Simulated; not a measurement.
# Li₅Ga₄ seen along its three axes

Li₅Ga₄, trigonal, space group P3̄m1 (No. 164); a = 4.325 Å and c = 8.206 Å. This is the relaxed structure, by r²SCAN.

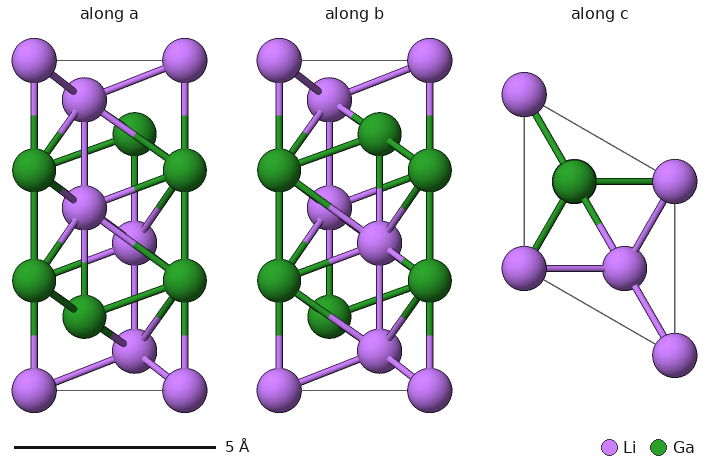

Down c the outline of the cell is a rhombus with angles of 60° and 120°, 4.33 Å on a side. The other two views show the cell's height c = 8.21 Å.

Atoms that lie behind one another merge in such a view: the 22 balls drawn show at 14 places down a, 14 places down b and 6 places down c.

Whether Li₅Ga₄ takes this structure at room conditions isn't tested here.

Measured cost: 25 s on 4 threads of Intel Xeon Platinum 8488C (Sapphire Rapids), shared host (cell relaxation, r2SCAN, Li5Ga4, 9 atoms, k-mesh 10×10×5, cutoff 500 eV).
